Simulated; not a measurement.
# Vibrational spectrum of crystalline SnAs

SnAs in the cubic space group Fm3̄m; a = 5.713 Å. The phonons were computed with PBEsol from force constants that density-functional perturbation theory gave on 4 × 4 × 4 wavevectors (a plane-wave cutoff of 420 eV and 16 × 16 × 16 k-points), at the computed lattice constants. The density of states beside it is slightly smoothed.

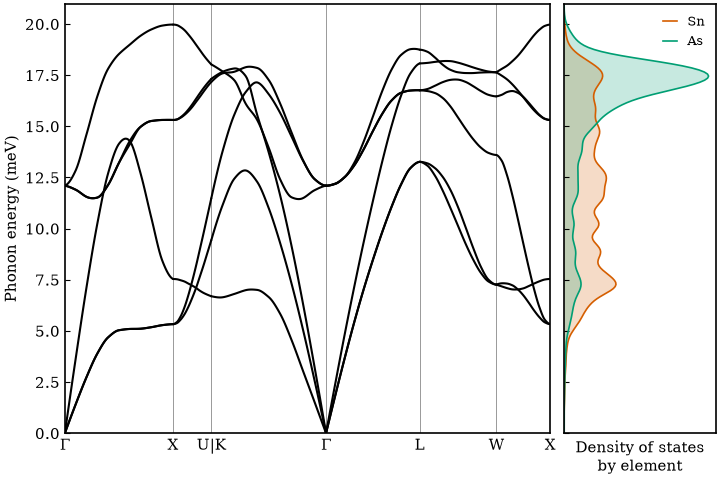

With two atoms in the primitive cell there are six branches, three of them acoustic. The top of the dispersion is 20.0 meV, reached at X. In the lowest 30 % of the frequency range Sn has 68 % of the density of states, in the highest quarter As has 74 %. Along Γ–X, for example, the two lowest branches coincide: they are the transverse acoustic pair, which reaches 5.3 meV at X. At 300 K the thermal energy kT corresponds to 25.9 meV; the harmonic heat capacity then reaches 98 % of the classical 3R per mole of atoms. The zero-point energy comes to 20.3 meV per atom.

Run time: 13 min on 4 threads of Intel Xeon Platinum 8488C (Sapphire Rapids), shared host (DFPT phonons, PBEsol, SnAs, 2 atoms, k-mesh 16×16×16, cutoff 420 eV, q-mesh 4×4×4).
